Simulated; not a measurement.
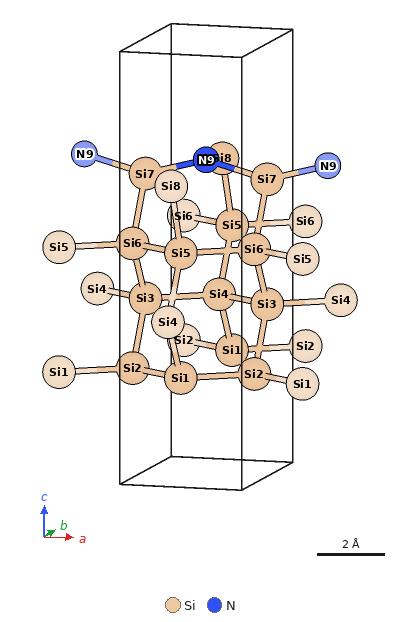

Figure 1. The structure as given in the input (ball-and-stick view of the cell of the calculation, with the vacuum cut short, seen slightly off an axis; neighbours outside the cell are drawn fainter; atoms are numbered from 1 in the order of the input). An atom can appear more than once, as a periodic image.

## Single-point calculation of Si₈N (part 1 of 3)

The run: single-point calculation of Si₈N (slab, 9 atoms in the cell). Method and program: DFT, PBEsol, plane waves, PAW, spin-polarised.

The structure derives from an entry of the Crystallography Open Database. Figures and captions count atoms from 1; the log counts them from 0 in places.

**The program's output**
```
Engine: dft, x86_64-unknown-linux-gnu
Pseudopotentials: kind: paw
Pseudopotential: Si, paw, valence charge 4, recommended cutoff 420 eV (normal), Si.paw
Pseudopotential: N, paw, valence charge 5, recommended cutoff 420 eV (normal), N.paw
Functional definition: PBEsol
  exchange = pbesol_x
  correlation = pbesol_c
Crystal: 9 atoms, lattice volume = 516.846 Å³
Basis set: ecut = 420 eV, 10101 PW (Γ), exchange–correlation on 54×80×360 points (8 copies of the dense FFT grid, shifted against one another)
Bands: 29, of which v1, the nominal top of the filled ones, is band 19 counted from 1 (18 counted from 0)
Symmetry: 2 space group operations
k-points: 20 of 48 (time reversal used)
Non-local potential: Si, projectors of the file, l = 0: 2, l = 1: 2, l = 2: 2
Non-local potential: N, projectors of the file, l = 0: 2, l = 1: 2, l = 2: 1
PAW form: soft (Blöchl's): semilocal exchange-correlation on the pseudo side does not see the compensation charge
PAW frozen core: Si, regenerated for the run's functional, and the local potential with it (the file was generated under x = pbe(κ = 0.804, μ = 0.2195149727645171), c = pbe(β = 0.06672455060314922))
PAW frozen core: N, regenerated for the run's functional, and the local potential with it (the file was generated under x = pbe(κ = 0.804, μ = 0.2195149727645171), c = pbe(β = 0.06672455060314922))
PAW one-centre angular grid: Si, 110 points (default); XC on 64 Gauss nodes
PAW one-centre angular grid: N, 110 points (default); XC on 64 Gauss nodes
Initial density: superposition of atomic densities (neutral atoms: chi_scale 0, normalization atom)
Starting moments: Σ|m| = 3 μB on 1 of 9 sites
Initial wavefunctions: pseudopotential atomic-orbital guess
Functional: x = pbesol(κ = 0.804, μ = 0.12345679012345678), c = pbesol(β = 0.046)
```

Time and hardware: the run behind this (9 atoms in its input) took 45 s of wall time on 2 threads of Intel Xeon 6975P-C (Granite Rapids), with a peak memory of 0.93 GiB. Command: `dft run input.yaml --threads 2 --pin off --max-ram 5120MiB --backend cpu --events-out ev --progress --plain --runs-dir out`. The host was shared, and the program was a development build.
